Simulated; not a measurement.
**Single-point calculation, with input and output: SrTiO3**

System: SrTiO3 (Pm-3m, 5 atoms in the cell).
Method: DFT, PBEsol, plane waves, PAW, Ueff = 1 eV on Ti d, no spin polarisation.

The structure derives from a Materials Project entry.

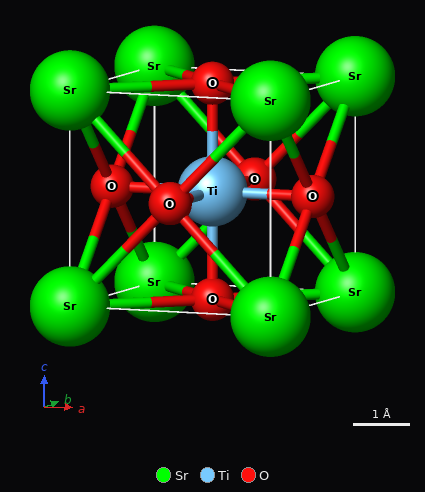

Fig. 1: The input geometry (ball-and-stick view of the cell of the calculation, seen slightly off an axis).

Key numbers

- outcome: converged
- space group (tolerance 0.01 Å): Pm-3m (221)
- electrons treated: 40
- free energy: −7657.2135 eV
- Fermi energy: 10.431 eV
- gap on the k-point mesh: 1.82 eV
- pressure: −6.02 GPa
- largest force (length of the vector): under 0.001 eV/Å
- hardware: 1 thread of Arm Neoverse V1, 24 GiB of memory available, shared host
- wall time: 18 s
- peak memory: 0.42 GiB

Notes

Settings chosen away from the usual ones: hamiltonian.hubbard set to {"sites": [{"species": "Ti", "l": "d", "u_eff": 1.0}], "double_counting": "amf"}; hamiltonian.xc set to pbesol (from pbe); scf.algorithm set to direct_min; basis.ecutwfc removed. The cell is under a tension of 6.0 GPa at this level, so it is not at its equilibrium volume.

The input
```yaml
crystal:
  lattice:
    - [3.9364226103, 0.0, 0.0]
    - [0.0, 3.9364226103, 0.0]
    - [0.0, 0.0, 3.9364226103]
  atoms:
    - { symbol: Sr, position: [0.0, 0.0, 0.0] }
    - { symbol: Ti, position: [0.5, 0.5, 0.5] }
    - { symbol: O, position: [0.5, 0.0, 0.5] }
    - { symbol: O, position: [0.5, 0.5, 0.0] }
    - { symbol: O, position: [0.0, 0.5, 0.5] }
kpoints:
  mp_grid: { grid: [8, 8, 8] }
hamiltonian:
  xc: pbesol
  hubbard: { sites: [{ species: Ti, l: d, u_eff: 1.0 }], double_counting: amf }
scf:
  occupations: { method: gaussian, width: 0.02 }
  algorithm: direct_min
output:
  forces: true
  eigenvalues: true
  stress: true
```

Run as:
```bash
dft run input.yaml --threads 1 --pin off --max-ram 2560MiB --backend cpu --events-out ev --progress --plain --runs-dir out
```

The program's output
```
Sr: projections on atomic orbitals take those of the free atom [Ar 3d10] 4s2 4p6 5s2, of charge +0.00 (hamiltonian.pseudopotentials.projection_atoms); the dataset's partial waves leave at most 2.8e-6 of an orbital's norm unspanned inside its sphere
Ti: projections on atomic orbitals take those of the free atom [Ne] 3s2 3p6 3d2 4s2, of charge +0.00 (hamiltonian.pseudopotentials.projection_atoms); the dataset's partial waves leave at most 4.1e-7 of an orbital's norm unspanned inside its sphere
O: projections on atomic orbitals take those of the free atom [He] 2s2 2p4, of charge +0.00 (hamiltonian.pseudopotentials.projection_atoms); the dataset's partial waves leave at most 1.9e-8 of an orbital's norm unspanned inside its sphere
Engine: dft, aarch64-unknown-linux-gnu
Pseudopotentials: kind: paw
Pseudopotential: Sr, paw, valence charge 10, recommended cutoff 420 eV (normal), Sr.paw
Pseudopotential: Ti, paw, valence charge 12, recommended cutoff 420 eV (normal), Ti.paw
Pseudopotential: O, paw, valence charge 6, recommended cutoff 420 eV (normal), O.paw
Functional definition: PBEsol
  exchange = pbesol_x
  correlation = pbesol_c
davidson cushion auto → off  (block headroom 5 ≥ Hubbard manifold empty extent 4; pin scf.eigensolver.cushion to override)
Crystal: 5 atoms, lattice volume = 60.997 Å³
Basis set: ecut = 420 eV, 1213 PW (Γ), exchange–correlation on 54×54×54 points (8 copies of the dense FFT grid, shifted against one another)
Bands: 25, of which v1, the nominal top of the filled ones, is band 20 counted from 1 (19 counted from 0)
Symmetry: 48 space group operations
Space group: Pm-3m (ITA 221), of the structure as read, at distance tolerance 3.9e-5 Å
k-points: 35 of 512
Non-local potential: Sr, projectors of the file, l = 0: 3, l = 1: 2, l = 2: 2
Non-local potential: Ti, projectors of the file, l = 0: 3, l = 1: 2, l = 2: 3, l = 3: 1
Non-local potential: O, projectors of the file, l = 0: 2, l = 1: 2, l = 2: 1
PAW form: soft (Blöchl's): semilocal exchange-correlation on the pseudo side does not see the compensation charge
PAW frozen core: Sr, regenerated for the run's functional, and the local potential with it (the file was generated under x = pbe(κ = 0.804, μ = 0.2195149727645171), c = pbe(β = 0.06672455060314922))
PAW frozen core: Ti, regenerated for the run's functional, and the local potential with it (the file was generated under x = pbe(κ = 0.804, μ = 0.2195149727645171), c = pbe(β = 0.06672455060314922))
PAW frozen core: O, regenerated for the run's functional, and the local potential with it (the file was generated under x = pbe(κ = 0.804, μ = 0.2195149727645171), c = pbe(β = 0.06672455060314922))
PAW one-centre angular grid: Sr, 110 points (default); XC on 64 Gauss nodes
PAW one-centre angular grid: Ti, 590 points (default); XC on 64 Gauss nodes
PAW one-centre angular grid: O, 110 points (default); XC on 64 Gauss nodes
Initial density: superposition of atomic densities (chi_scale 0.1, normalization cell, long waves kept (reshape's long-wave potential 0.00 eV rms))
Initial wavefunctions: pseudopotential atomic-orbital guess
Functional: x = pbesol(κ = 0.804, μ = 0.12345679012345678), c = pbesol(β = 0.046)
iter 1 solved again at ethr=2.90e-3 eV; its pass at ethr=1.00e-1 eV (dr2=1.16e0 eV) is discarded
SCF iter   1: F=—  HF=-7657.496077 eV  |F-HF|=—  |Δ(HF+E_count)|=         —  Δρ=5.35e-2  dr2=1.45e0  ethr=2.90e-3  ⟨swp⟩=8.6  Hψ=5051  notcnv=0
eigensolver tolerance schedule calibrated: the retry pair's looser diagonalisation under-reported the residual by θ = 0.20 (0.13/decade); ethr = c·dr2/N_el runs at the constant in force after the calibration composes with the one it found (an armed cap, an earlier calibration), c = 5.9e-2
preconditioner: auto → Resta (q_TF=auto, 2.543 Å⁻¹)  ε∞=5.2  [insulator: Δε(μ)=1.954 eV  Ē_g=12.645 eV  σ=0.020 eV  W_gap=1.00  n_scr=18 (ndim 8)  ℏωp=26.0 eV  f_vac=0.000  D(μ)=0.00/eV (n_scr^D=0)  ε∞_Penn≈5.2]
SCF iter   2: F=—  HF=-7657.554522 eV  |F-HF|=—  |Δ(HF+E_count)|=   5.84e-2  Δρ=3.89e-2  dr2=8.75e-1  ethr=2.15e-3  ⟨swp⟩=5.9  Hψ=3180  notcnv=0  defer=29
SCF iter   3: F=—  HF=-7657.235666 eV  |F-HF|=—  |Δ(HF+E_count)|=   3.19e-1  Δρ=1.42e-2  dr2=9.25e-2  ethr=1.30e-3  ⟨swp⟩=5.1  Hψ=2283  notcnv=0  defer=12
iter 4 solved again at ethr=4.29e-6 eV; its pass at ethr=1.38e-4 eV (dr2=2.88e-3 eV) is discarded
SCF iter   4: F=—  HF=-7657.214646 eV  |F-HF|=—  |Δ(HF+E_count)|=   2.10e-2  Δρ=2.42e-3  dr2=3.33e-3  ethr=4.29e-6  ⟨swp⟩=4.7  Hψ=4365  notcnv=0  defer=21
SCF iter   5: F=—  HF=-7657.213471 eV  |F-HF|=—  |Δ(HF+E_count)|=   1.18e-3  Δρ=9.60e-5  dr2=3.26e-6  ethr=4.29e-6  ⟨swp⟩=4.7  Hψ=2162  notcnv=0  defer=23
SCF iter   6: F=—  HF=-7657.213475 eV  |F-HF|=—  |Δ(HF+E_count)|=   3.36e-6  Δρ=1.36e-5  dr2=5.83e-8  ethr=4.85e-9  ⟨swp⟩=5.2  Hψ=2681  notcnv=0  defer=4
SCF iter   7: F=-7657.213475 eV  HF=-7657.213475 eV  |F-HF|=3.98e-9  |Δ(HF+E_count)|=   4.34e-9  Δρ=2.53e-6  dr2=4.26e-9  ethr=8.66e-11  ⟨swp⟩=4.1  Hψ=2231  notcnv=0  defer=4
SCF 1 converged in 7 iterations: F = -7657.213475 eV  dr2 = 4.26e-9
  Residual-converged pass: ⟨swp⟩=3.1  Hψ=2083  notcnv=0  max |occ|·‖R‖ = 6.1e-6 eV (tolerance 6.7e-6 eV)  dr2=4.60e-9  dr2_onsite=3.34e-10  max |Δocc| = 0.0e0
  greatest PAW one-centre occupation: 0.999 electrons in one spin orbital (limit 2), on the Ti atom at site 1 (counted from 0), in its partial waves of l = 0
```

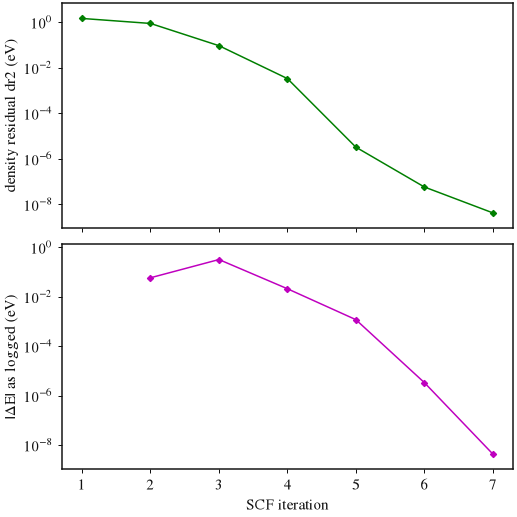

Fig. 2: Convergence of the self-consistent field: density residual dr2 and size of the energy change against the SCF iteration. The residual falls at every step.

```
SCF converged after 7 iterations
Stability not checked: this state was not tested for a lower state beside it, because a direct minimisation reached the state, and no test of it is asked (direct_minimisation; see scf.lower_state_search)
Free energy (F): -7657.213475 eV
Harris-Foulkes:  -7657.213475 eV  (|F-HF|=3.98e-9)
Internal energy: -7657.213475 eV  (E = F + TS)
E sigma→0 (E₀):  -7657.213475 eV
Fermi energy:    10.431316 eV
--- Per-component energies (eV) ---
  E_band       = -221.678672
  E_kinetic    = 1042.135295
  E_local      = -2410.938210  (includes V_loc(G=0)·N_el)
  E_nonlocal   = 351.204669
  E_hartree    = 838.791930
  E_xc         = -489.898556
  E_vxc        = -567.509852  (∫ρ·V_xc dr)
  E_hubbard    = -0.011096  (on-site DFT+U / exact-exchange correction)
  E_vhub       = -0.022191  (the Hubbard potential's part of the band-sum identity)
  E_paw        = -4120.662201  (= ΣΔE_a)
  E_vpaw       = -314.141189  (= ΣTr[D̂ρ^β])
  E_aug_tail   = 0.007433  (compensation charges beyond the density's cutoff)
  E_ewald      = -2868.222335
  E_core_change = 0.379595  (= ΣΔE_core)
  E_smearing   = -0.000000  (= −TS)
  E_closure    = -0.000000  (closes the sum)
  Σ components = -7657.213475   (vs F -7657.213475, Δ=0.00e0)
DFT+U double counting: amf (around mean field; hamiltonian.hubbard.double_counting)
--- Forces (eV/Å), atoms counted from 1 ---
  atom   1  Sr     0.00000000    -0.00000000    -0.00000000
  atom   2  Ti     0.00000000     0.00000000    -0.00000000
  atom   3  O      0.00000000    -0.00000000     0.00000000
  atom   4  O      0.00000000    -0.00000000    -0.00000000
  atom   5  O      0.00000000    -0.00000000     0.00000000
  max |Σ_I F_I| component: 5.24e-29 eV/Å
--- Stress (GPa, compression-positive) ---
       -6.023858       0.000000       0.000000
       -0.000000      -6.023858       0.000000
       -0.000000       0.000000      -6.023858
  P = ⅓ Tr σ = -6.0239 GPa (-60.239 kbar)
--- Band table (eV; the first three rows and the last of 35) ---
  k-point 0: bands = ["-46.7169", "-23.1339", "-23.0776", "-23.0776", "-23.0776", "-7.7454", "-6.7682", "-6.7682", "-5.1484", "-5.1484", "-5.1484", "6.6918", "6.6918", "6.6918", "8.3710", "8.3710", "8.3710", "9.1557", "9.1557", "9.1557", "11.3427", "11.3427", "11.3427", "13.6775", "13.6775"]
  k-point 1: bands = ["-46.7168", "-23.1551", "-23.0772", "-23.0772", "-23.0626", "-7.7497", "-6.7750", "-6.7626", "-5.1418", "-5.1418", "-5.0466", "6.4905", "6.6838", "6.6838", "8.1712", "8.1712", "8.2359", "8.6853", "9.0592", "9.0592", "11.3655", "11.6865", "11.6865", "13.6796", "14.1323"]
  k-point 2: bands = ["-46.7164", "-23.1917", "-23.0762", "-23.0762", "-23.0409", "-7.8073", "-6.7490", "-6.7033", "-5.1259", "-5.1259", "-4.8341", "5.9876", "6.6705", "6.6705", "7.7413", "7.7413", "7.8491", "7.9404", "8.9182", "8.9182", "11.4219", "12.3801", "12.3801", "13.6833", "14.9430"]
  k-point 34: bands = ["-46.7135", "-23.1361", "-23.1361", "-23.1361", "-23.0776", "-6.4300", "-6.4300", "-6.4300", "-5.4014", "-5.4014", "-5.4014", "4.8820", "5.3956", "5.3956", "5.8288", "5.8288", "5.8288", "9.5199", "9.5199", "9.5199", "13.8878", "13.8878", "13.8878", "16.3216", "16.3216"]
Occupation matrices written to [file]
```
